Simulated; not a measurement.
# Collinear magnetic orders of EuIn2Au

Does EuIn2Au prefer parallel or opposed moments?

Main program and level: unnamed code; LDA with U = 3.6 eV on Eu f; plane-wave spin-polarised DFT, collinear, default PAW files, self-consistent single point.

### 1. The starting structure

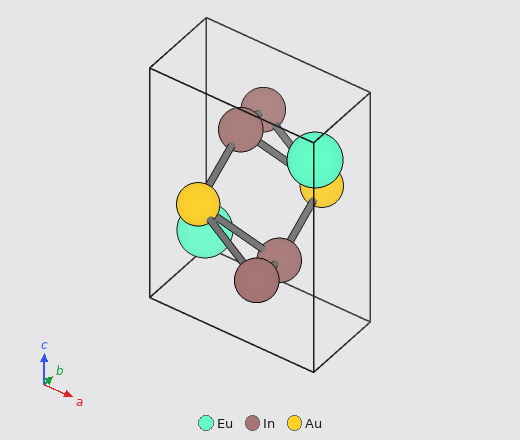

Start, viewed slightly off an axis; europium green, indium brown, gold yellow.

### 2. Order 1, typed as ferro ++

A self-consistent run from these starting moments shows which magnetic state they lead to.

All moments start parallel, the simplest order.

Input file input.yaml:

```yaml
crystal:
  lattice:
    - [4.6859990966, 0.0, 0.0]
    - [0.0, 7.5617210805, 0.0]
    - [-2.3354455682, 0.0, 5.5557159936]
  atoms:
    - { symbol: Eu, position: [0.92244172, 0.25, 0.84512122], spin: 7.0 }
    - { symbol: Eu, position: [0.07755828, 0.75, 0.15487878], spin: 7.0 }
    - { symbol: In, position: [0.36478032, 0.55187073, 0.72922485] }
    - { symbol: In, position: [0.63521968, 0.44812927, 0.27077515] }
    - { symbol: In, position: [0.36478032, 0.94812927, 0.72922485] }
    - { symbol: In, position: [0.63521968, 0.05187073, 0.27077515] }
    - { symbol: Au, position: [0.20945355, 0.25, 0.4197528] }
    - { symbol: Au, position: [0.79054645, 0.75, 0.5802472] }
magnetization:
  spin_polarized: true
kpoints:
  mp_grid: { grid: [8, 6, 6] }
hamiltonian:
  xc: lda
  hubbard:
    sites: [{ species: Eu, l: f, u_eff: 3.6 }]
    projectors: ortho-atomic
scf:
  occupations: { method: fermi_dirac, width: 0.05 }
  lower_state_search: "off"
checkpoint:
  write: ground.run
  compress: false
  write_wavefunctions: false
  write_every: 100000
```

Run with:

```sh
dft run input.yaml --threads 4 --pin off --max-ram 8192MiB --backend cpu --events-out ev --progress --plain --runs-dir out
```

Numbers of over 12 decimals in the logs are rounded to 6 here.

Log:

```text
Engine: dft, aarch64-unknown-linux-gnu
Pseudopotentials: kind: paw
Pseudopotential: Eu, paw, valence charge 17, recommended cutoff 420 eV (normal), Eu.paw
Pseudopotential: In, paw, valence charge 13, recommended cutoff 420 eV (normal), In.paw
Pseudopotential: Au, paw, valence charge 19, recommended cutoff 420 eV (normal), Au.paw
Functional definition: SPW92
  exchange = slater_x
  correlation = pw_c
Crystal: 8 atoms, lattice volume = 196.862 Å³
Basis set: ecut = 420 eV, 3845 PW (Γ)
Bands: 83, of which v1, the nominal top of the filled ones, is band 62 counted from 1 (61 counted from 0)
Symmetry: 4 space group operations
Space group: P21/m (ITA 11), of the structure as read, at distance tolerance 5.8e-5 Å
Magnetic group: BNS 11.50 (UNI 57), of the structure as read, at distance tolerance 5.8e-5 Å
k-points: 104 of 288
Non-local potential: Eu, projectors of the file, l = 0: 3, l = 1: 2, l = 2: 2, l = 3: 3
Non-local potential: In, projectors of the file, l = 0: 2, l = 1: 2, l = 2: 2, l = 3: 2
Non-local potential: Au, projectors of the file, l = 0: 3, l = 1: 2, l = 2: 2, l = 3: 1
PAW form: soft (Blöchl's): semilocal exchange-correlation on the pseudo side does not see the compensation charge
PAW frozen core: Eu, regenerated for the run's functional, and the local potential with it (the file was generated under x = pbe(κ = 0.804, μ = 0.219515), c = pbe(β = 0.066725))
PAW frozen core: In, regenerated for the run's functional, and the local potential with it (the file was generated under x = pbe(κ = 0.804, μ = 0.219515), c = pbe(β = 0.066725))
PAW frozen core: Au, regenerated for the run's functional, and the local potential with it (the file was generated under x = pbe(κ = 0.804, μ = 0.219515), c = pbe(β = 0.066725))
PAW one-centre angular grid: Eu, 590 points (default); XC on 64 Gauss nodes
PAW one-centre angular grid: In, 590 points (default); XC on 64 Gauss nodes
PAW one-centre angular grid: Au, 590 points (default); XC on 64 Gauss nodes
Initial density: superposition of atomic densities (chi_scale 0.1, normalization cell, long waves kept (reshape's long-wave potential 0.02 eV rms))
Starting moments: Σ|m| = 14 μB on 2 of 8 sites
Initial wavefunctions: pseudopotential atomic-orbital guess
Functional: x = slater, c = lda
SCF iter   1: F=—  HF=-64705.958708 eV  |F-HF|=—  |Δ(HF+E_count)|=         —  Δρ=2.32e-1 (↑2.32e-1 ↓1.60e-1)  dr2=1.23e2  dr2_m=5.75e1  M=14.918 μB ∫|m|=15.565 μB  β_m=1.00  ethr=3.10e-3  ⟨swp⟩=6.0  Hψ=60509  notcnv=0  defer=3
preconditioner: auto → Kerker (q_TF=auto, 2.526 Å⁻¹)  [metal: Δε(μ)=0.006 eV  Ē_g=11.792 eV  σ=0.050 eV  W_gap=0.03  n_scr=54 (ndim 8)  ℏωp=27.0 eV  f_vac=0.000  D(μ)=5.16/eV (n_scr^D=30)]
spin=Collinear: Kerker preconditioning applied to the charge; magnetization (m = ρ↑ − ρ↓) channel mixes plain (no charge-response kernel on spin).
SCF iter   2: F=—  HF=-64680.822395 eV  |F-HF|=—  |Δ(HF+E_count)|=    2.51e1  Δρ=5.27e-2 (↑5.27e-2 ↓2.99e-2)  dr2=9.05e0  dr2_m=2.28e0  M=14.587 μB ∫|m|=14.877 μB  β_m=1.00  ethr=3.10e-3  ⟨swp⟩=4.0  Hψ=46611  notcnv=0  defer=623
SCF iter   3: F=—  HF=-64683.905677 eV  |F-HF|=—  |Δ(HF+E_count)|=    3.08e0  Δρ=1.82e-2 (↑1.82e-2 ↓9.52e-3)  dr2=2.29e0  dr2_m=9.10e-2  M=14.442 μB ∫|m|=14.638 μB  β_m=1.00  ethr=3.10e-3  ⟨swp⟩=3.1  Hψ=27800  notcnv=0  defer=1783
SCF iter   4: F=—  HF=-64689.904160 eV  |F-HF|=—  |Δ(HF+E_count)|=    6.00e0  Δρ=1.07e-1 (↑1.07e-1 ↓1.64e-2)  dr2=2.81e1  dr2_m=4.58e0  M=12.531 μB ∫|m|=12.685 μB  β_m=0.30  ethr=1.85e-3  ⟨swp⟩=5.0  Hψ=48206  notcnv=0  defer=1756
SCF iter   5: F=—  HF=-64691.961708 eV  |F-HF|=—  |Δ(HF+E_count)|=    2.06e0  Δρ=2.12e-2 (↑2.12e-2 ↓5.96e-3)  dr2=8.89e-1  dr2_m=2.83e-1  M=14.326 μB ∫|m|=14.480 μB  β_m=1.00  ethr=1.85e-3  ⟨swp⟩=4.0  Hψ=38431  notcnv=0  defer=1742
SCF iter   6: F=—  HF=-64693.091225 eV  |F-HF|=—  |Δ(HF+E_count)|=    1.13e0  Δρ=1.25e-2 (↑1.25e-2 ↓2.30e-3)  dr2=4.34e-1  dr2_m=5.51e-2  M=14.294 μB ∫|m|=14.440 μB  β_m=1.00  ethr=7.17e-4  ⟨swp⟩=2.8  Hψ=36035  notcnv=0  defer=1927
SCF iter   7: F=—  HF=-64693.739203 eV  |F-HF|=—  |Δ(HF+E_count)|=   6.48e-1  Δρ=9.25e-3 (↑9.25e-3 ↓2.23e-3)  dr2=2.70e-1  dr2_m=2.98e-2  M=14.268 μB ∫|m|=14.410 μB  β_m=0.30  ethr=3.50e-4  ⟨swp⟩=3.1  Hψ=27435  notcnv=0  defer=1923
Mixer restart at iter 7: flushing history
spin-set hold released at iteration 7 (site moments contracting): the magnetisation degrees of freedom join the quasi-Newton model from the next iteration; the mixer history was flushed
SCF iter   8: F=—  HF=-64693.956787 eV  |F-HF|=—  |Δ(HF+E_count)|=   2.18e-1  Δρ=3.22e-3 (↑3.22e-3 ↓1.82e-3)  dr2=7.01e-2  dr2_m=2.78e-3  M=14.240 μB ∫|m|=14.375 μB  β_m=0.50  ethr=2.17e-4  ⟨swp⟩=3.2  Hψ=25767  notcnv=0  defer=1916
SCF iter   9: F=—  HF=-64694.190205 eV  |F-HF|=—  |Δ(HF+E_count)|=   2.33e-1  Δρ=1.69e-3 (↑1.69e-3 ↓1.27e-3)  dr2=2.53e-2  dr2_m=5.74e-4  M=14.233 μB ∫|m|=14.365 μB  β_m=0.50  ethr=5.66e-5  ⟨swp⟩=2.6  Hψ=33166  notcnv=0  defer=1897
SCF iter  10: F=—  HF=-64694.201932 eV  |F-HF|=—  |Δ(HF+E_count)|=   1.17e-2  Δρ=1.18e-3 (↑1.18e-3 ↓6.66e-4)  dr2=2.41e-3  dr2_m=1.26e-3  M=14.216 μB ∫|m|=14.345 μB  β_m=0.75  ethr=2.04e-5  ⟨swp⟩=2.5  Hψ=28651  notcnv=0  defer=1893
SCF iter  11: F=—  HF=-64694.202131 eV  |F-HF|=—  |Δ(HF+E_count)|=   1.99e-4  Δρ=1.74e-4 (↑1.74e-4 ↓1.35e-4)  dr2=3.37e-4  dr2_m=6.24e-6  M=14.214 μB ∫|m|=14.343 μB  β_m=0.79  ethr=1.95e-6  ⟨swp⟩=2.1  Hψ=28827  notcnv=0  defer=1886
SCF iter  12: F=—  HF=-64694.202025 eV  |F-HF|=—  |Δ(HF+E_count)|=   1.06e-4  Δρ=9.40e-5 (↑9.40e-5 ↓6.12e-5)  dr2=3.83e-5  dr2_m=6.86e-6  M=14.213 μB ∫|m|=14.342 μB  β_m=0.86  ethr=2.72e-7  ⟨swp⟩=2.0  Hψ=23998  notcnv=0  defer=1884
SCF iter  13: F=—  HF=-64694.202024 eV  |F-HF|=—  |Δ(HF+E_count)|=   5.07e-7  Δρ=3.14e-5 (↑3.14e-5 ↓2.34e-5)  dr2=1.09e-5  dr2_m=2.88e-7  M=14.212 μB ∫|m|=14.341 μB  β_m=0.93  ethr=3.09e-8  ⟨swp⟩=2.1  Hψ=27763  notcnv=0  defer=1884
SCF iter  14: F=—  HF=-64694.202022 eV  |F-HF|=—  |Δ(HF+E_count)|=   2.43e-6  Δρ=1.00e-5 (↑1.00e-5 ↓5.25e-6)  dr2=6.33e-7  dr2_m=1.92e-8  M=14.212 μB ∫|m|=14.341 μB  β_m=0.97  ethr=8.75e-9  ⟨swp⟩=2.0  Hψ=22403  notcnv=0  defer=1884
SCF iter  15: F=—  HF=-64694.202022 eV  |F-HF|=—  |Δ(HF+E_count)|=   1.23e-7  Δρ=4.82e-6 (↑4.82e-6 ↓1.77e-6)  dr2=1.13e-7  dr2_m=7.75e-9  M=14.212 μB ∫|m|=14.341 μB  β_m=0.98  ethr=5.10e-10  ⟨swp⟩=2.0  Hψ=27352  notcnv=0  defer=1884
SCF iter  16: F=-64694.202022 eV  HF=-64694.202022 eV  |F-HF|=5.86e-9  |Δ(HF+E_count)|=   2.14e-8  Δρ=9.59e-7 (↑9.59e-7 ↓8.31e-7)  dr2=9.25e-9  dr2_m=2.41e-10  M=14.212 μB ∫|m|=14.341 μB  ethr=8.06e-11  ⟨swp⟩=12.2  Hψ=70142  notcnv=0
SCF 1 converged in 16 iterations: F = -64694.202022 eV  dr2 = 9.25e-9
  greatest PAW one-centre occupation: 1.003 electrons in one spin orbital (limit 2), on the Au atom at site 7 (counted from 0), in its partial waves of l = 0
SCF converged after 16 iterations
Magnetization: 14.2121 μB (69.1061 up, 54.8939 down)
Absolute magnetization: 14.3387 μB (∫|ρ↑−ρ↓|, with the PAW one-centre terms)
Spin contamination: 0.0473 ħ² per cell (⟨S²⟩ above its minimum at these occupations)
Per-site moments (μB) at R_I (Å): [(6.897787, 1.316903), (6.897787, 1.316903), (-0.00289522, 1.178819), (-0.00289522, 1.178819), (-0.00289522, 1.178819), (-0.00289522, 1.178819), (-0.00796481, 1.178819), (-0.00796481, 1.178819)]
Free energy (F): -64694.202022 eV
Harris-Foulkes:  -64694.202022 eV  (|F-HF|=5.86e-9)
Internal energy: -64694.177567 eV  (E = F + TS)
E sigma→0 (E₀):  -64694.189794 eV
Entropy (-TS):   -0.024455 eV (-3.057 meV/atom)
Fermi energy:    12.681195 eV
--- Per-component energies (eV) ---
  E_band       = -663.345830
  E_kinetic    = 2886.174016
  E_local      = -12718.927054  (includes V_loc(G=0)·N_el)
  E_nonlocal   = 2605.792488
  E_hartree    = 5176.454160
  E_xc         = -1661.259286
  E_vxc        = -1362.343162  (∫ρ·V_xc dr)
  E_hubbard    = 0.304390  (on-site DFT+U / exact-exchange correction)
  E_vhub       = -24.355970  (the Hubbard potential's part of the band-sum identity)
  E_paw        = -47286.674329  (= ΣΔE_a)
  E_vpaw       = -2402.595648  (= ΣTr[D̂ρ^β])
  E_aug_tail   = 0.002721  (compensation charges beyond the density's cutoff)
  E_ewald      = -13700.498029
  E_core_change = 4.453358  (= ΣΔE_core)
  E_smearing   = -0.024455  (= −TS)
  E_closure    = -0.000000  (closes the sum)
  Σ components = -64694.202022   (vs F -64694.202022, Δ=0.00e0)
Occupation matrices written to <dir>
```

Wall time 76 s (4 threads of Arm Neoverse V2, shared host); peak memory 2.8 GiB; 4.8 min of CPU time.

The column dr2 measures how far the density is from self-consistency, as an energy; F and HF (Harris–Foulkes) agree once it is small.

Site moment by atom:

| atom | site moment (μB) |
| --- | --- |
| Eu1 | 6.90 |
| Eu2 | 6.90 |
| In3 | 0.00 |
| In4 | 0.00 |
| In5 | 0.00 |
| In6 | 0.00 |
| Au7 | -0.01 |
| Au8 | -0.01 |

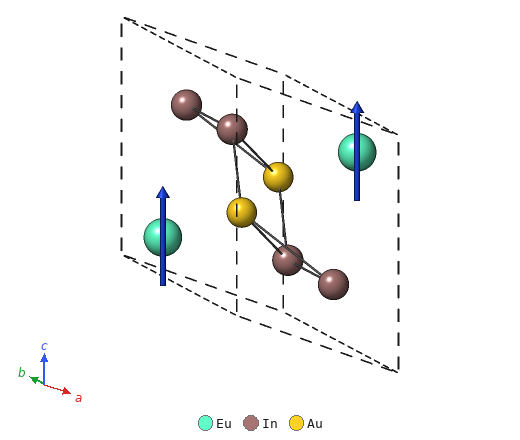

Site moment as arrows, the longest 6.90 μB. Up and down stand for the sign. Arrows give size and sign along the axis of quantisation, drawn up and down the page.

The run ends ferromagnetic, with moments up to 6.90 μB.

### 3. Start 2: antiferro +−

Now an order with opposed moments, at the same cutoff and smearing.

Changes to input.yaml since step 2:

```diff
@@ -7,3 +7,3 @@
     - { symbol: Eu, position: [0.92244172, 0.25, 0.84512122], spin: 7.0 }
-    - { symbol: Eu, position: [0.07755828, 0.75, 0.15487878], spin: 7.0 }
+    - { symbol: Eu, position: [0.07755828, 0.75, 0.15487878], spin: -7.0 }
     - { symbol: In, position: [0.36478032, 0.55187073, 0.72922485] }
```

Log:

```text
[...]
Crystal: 8 atoms, lattice volume = 196.862 Å³
Basis set: ecut = 420 eV, 3845 PW (Γ)
Bands: 83, of which v1, the nominal top of the filled ones, is band 62 counted from 1 (61 counted from 0)
Symmetry: 2 space group operations
[...]
k-points: 104 of 288 (time reversal used)
[...]
Starting moments: Σ|m| = 14 μB on 2 of 8 sites
Starting magnetic order: antiferromagnet; an inversion exchanges its spin sublattices: spin-degenerate at every k-point
[...]
SCF iter   1: F=—  HF=-64706.056577 eV  |F-HF|=—  |Δ(HF+E_count)|=         —  Δρ=2.00e-1 (↑2.00e-1 ↓2.00e-1)  dr2=1.24e2  dr2_m=5.82e1  M=0.000 μB ∫|m|=15.578 μB  β_m=1.00  ethr=3.10e-3  ⟨swp⟩=6.0  Hψ=61391  notcnv=0  defer=2
[...]
SCF iter  16: F=-64694.191909 eV  HF=-64694.191909 eV  |F-HF|=2.67e-8  |Δ(HF+E_count)|=   1.64e-8  Δρ=2.22e-6 (↑1.79e-6 ↓2.22e-6)  dr2=2.17e-8  dr2_m=3.09e-9  M=-0.000 μB ∫|m|=14.252 μB  ethr=8.06e-11  ⟨swp⟩=13.9  Hψ=80233  notcnv=0
SCF 1 converged in 16 iterations: F = -64694.191909 eV  dr2 = 2.17e-8
[...]
SCF converged after 16 iterations
Magnetization: -0.0000 μB (62.0000 up, 62.0000 down)
Absolute magnetization: 14.2586 μB (∫|ρ↑−ρ↓|, with the PAW one-centre terms)
[...]
Per-site moments (μB) at R_I (Å): [(6.891094, 1.316903), (-6.891119, 1.316903), (0.000106024, 1.178819), (-0.000105774, 1.178819), (0.000106024, 1.178819), (-0.000105774, 1.178819), (0.00251477, 1.178819), (-0.00251394, 1.178819)]
Free energy (F): -64694.191909 eV
[...]
Internal energy: -64694.167202 eV  (E = F + TS)
E sigma→0 (E₀):  -64694.179556 eV
Entropy (-TS):   -0.024707 eV (-3.088 meV/atom)
Fermi energy:    12.680537 eV
[...]
Occupation matrices written to <dir>
```

Wall time 2.1 min (4 threads); peak memory 2.8 GiB.

Site moment by atom:

| atom | site moment (μB) |
| --- | --- |
| Eu1 | 6.89 |
| Eu2 | -6.89 |
| In3 | 0.00 |
| In4 | 0.00 |
| In5 | 0.00 |
| In6 | 0.00 |
| Au7 | 0.00 |
| Au8 | 0.00 |

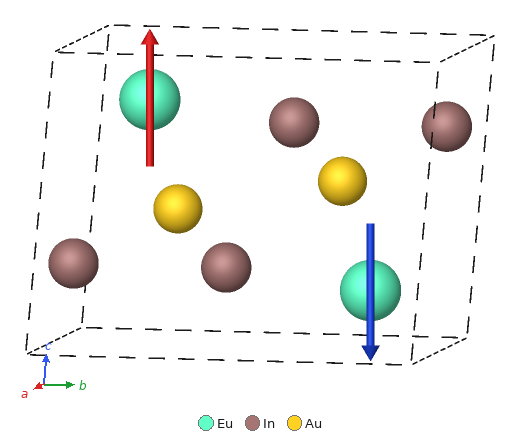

Site moment as arrows, the longest 6.89 μB. Up and down stand for the sign. Arrows give size and sign along the axis of quantisation, drawn up and down the page. The two directions have two colours.

The run ends antiferromagnetic, with moments up to 6.89 μB, 1.26 meV an atom above the first run in free energy.

### 4. Run 3 (antiferro q=(0,1/2,1/2) +−+−)

Wavevectors q are in fractions of the reciprocal vectors of the first cell as typed.

This order needs a doubled cell of 16 atoms.

Input file input.yaml:

```yaml
crystal:
  lattice:
    - [4.6859990966, 0.0, 0.0]
    - [0.0, 15.123442161, 0.0]
    - [-2.3354455682, 7.5617210805, 5.5557159936]
  atoms:
    - { symbol: Eu, position: [0.92244172, 0.70243939, 0.84512122], spin: 7.0 }
    - { symbol: Eu, position: [0.92244172, 0.20243939, 0.84512122], spin: -7.0 }
    - { symbol: Eu, position: [0.07755828, 0.29756061, 0.15487878], spin: 7.0 }
    - { symbol: Eu, position: [0.07755828, 0.79756061, 0.15487878], spin: -7.0 }
    - { symbol: In, position: [0.36478032, 0.91132294, 0.72922485] }
    - { symbol: In, position: [0.36478032, 0.41132294, 0.72922485] }
    - { symbol: In, position: [0.63521968, 0.08867706, 0.27077515] }
    - { symbol: In, position: [0.63521968, 0.58867706, 0.27077515] }
    - { symbol: In, position: [0.36478032, 0.10945221, 0.72922485] }
    - { symbol: In, position: [0.36478032, 0.60945221, 0.72922485] }
    - { symbol: In, position: [0.63521968, 0.89054779, 0.27077515] }
    - { symbol: In, position: [0.63521968, 0.39054779, 0.27077515] }
    - { symbol: Au, position: [0.20945355, 0.9151236, 0.4197528] }
    - { symbol: Au, position: [0.20945355, 0.4151236, 0.4197528] }
    - { symbol: Au, position: [0.79054645, 0.0848764, 0.5802472] }
    - { symbol: Au, position: [0.79054645, 0.5848764, 0.5802472] }
magnetization:
  spin_polarized: true
kpoints:
  mp_grid: { grid: [8, 3, 6] }
hamiltonian:
  xc: lda
  hubbard:
    sites: [{ species: Eu, l: f, u_eff: 3.6 }]
    projectors: ortho-atomic
scf:
  occupations: { method: fermi_dirac, width: 0.05 }
  lower_state_search: "off"
checkpoint:
  write: ground.run
  compress: false
  write_wavefunctions: false
  write_every: 100000
```

Log:

```text
[...]
Crystal: 16 atoms, lattice volume = 393.725 Å³
Basis set: ecut = 420 eV, 7713 PW (Γ)
Bands: 166, of which v1, the nominal top of the filled ones, is band 124 counted from 1 (123 counted from 0)
Symmetry: 2 space group operations
[...]
k-points: 74 of 144
[...]
Starting moments: Σ|m| = 28 μB on 4 of 16 sites
[...]
Free energy (F): -129388.388214 eV
[...]
Internal energy: -129388.339366 eV  (E = F + TS)
E sigma→0 (E₀):  -129388.363790 eV
Entropy (-TS):   -0.048847 eV (-3.053 meV/atom)
Fermi energy:    12.680288 eV
[...]
Occupation matrices written to <dir>
[key lines of the parts left out:]
SCF converged after 16 iterations
Magnetization: 0.0000 μB (124.0000 up, 124.0000 down)
```

It took 2.2 min on 4 threads; peak memory 6.3 GiB.

Site moment by atom:

| atom | site moment (μB) |
| --- | --- |
| Eu1 | 6.89 |
| Eu2 | -6.89 |
| Eu3 | 6.89 |
| Eu4 | -6.89 |
| In5 | 0.00 |
| In6 | 0.00 |
| In7 | 0.00 |
| In8 | 0.00 |
| In9 | 0.00 |
| In10 | 0.00 |
| In11 | 0.00 |
| In12 | 0.00 |
| Au13 | 0.00 |
| Au14 | 0.00 |
| Au15 | 0.00 |
| Au16 | 0.00 |

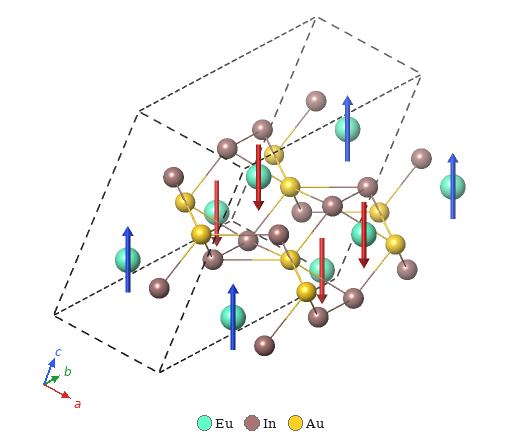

Site moment as arrows, the longest 6.89 μB. Up and down stand for the sign. Arrows give size and sign along the axis of quantisation, drawn up and down the page. The two directions have two colours. 2×1×1 cells are drawn.

The run ends antiferromagnetic, with moments up to 6.89 μB, 0.989 meV an atom above the first run in free energy.

(Part 1 of 2 ends here.)

[Logs and program files are shortened in this print: banners, set-up blocks, solver, clock and traceback lines can be left out without a mark of their own.]

[Logs are printed without paths, hosts, clocks, repeated set-up lines and the standing remarks that a program may print on its own settings, such as how far it seeks lower states.]

[Hosts, paths, dates, database ids (printed as entryN), source tags and the programs' standing remarks are cut or masked in the printed files.]

[Where a cell is said to come from a database of computed structures, the database is the Materials Project.]
